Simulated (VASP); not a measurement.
# Bands of CdSe along high-symmetry lines

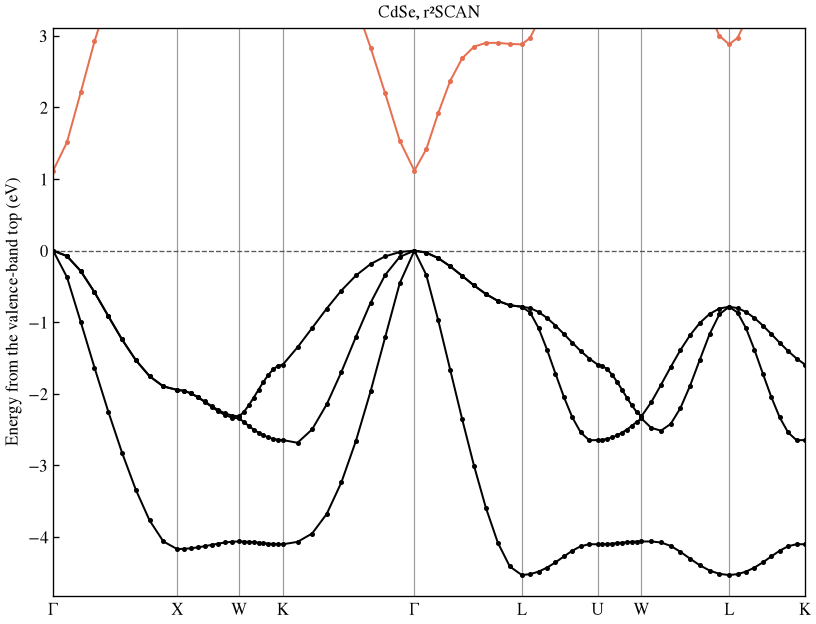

CdSe, cubic, space group F4̄3m (No. 216), a = 6.050 Å. These bands were calculated in VASP with the r²SCAN functional (a plane-wave cutoff of 350 eV and 6 × 6 × 6 k-points). Dots are the computed points. Zero is the top of the valence band.

Both band edges lie at Γ on this path. The gap is 1.12 eV and direct on this path, to within 0.01 eV. The top valence bands (3 of them) reach down to −4.5 eV. The run leaves out spin–orbit coupling, which splits some of these bands by up to a few tenths of an eV.

| point | highest filled (eV) | lowest empty (eV) | difference (eV) |
| --- | --- | --- | --- |
| Γ | 0.00 | 1.12 | 1.12 |
| X | −1.94 | 3.42 | 5.37 |
| W | −2.31 | 5.51 | 7.83 |
| K | −1.59 | 4.08 | 5.68 |
| L | −0.78 | 2.88 | 3.66 |
| U | −1.59 | 4.08 | 5.68 |

Some of these levels lie outside the frame of the plot.

Run time: 38 s on 4 MPI ranks of Intel Xeon Platinum 8259CL at 2.50GHz (Skylake/Cascade Lake), shared host (VASP, SCF and bands, r2SCAN, CdSe, 2 atoms, k-mesh 6×6×6, cutoff 350 eV).
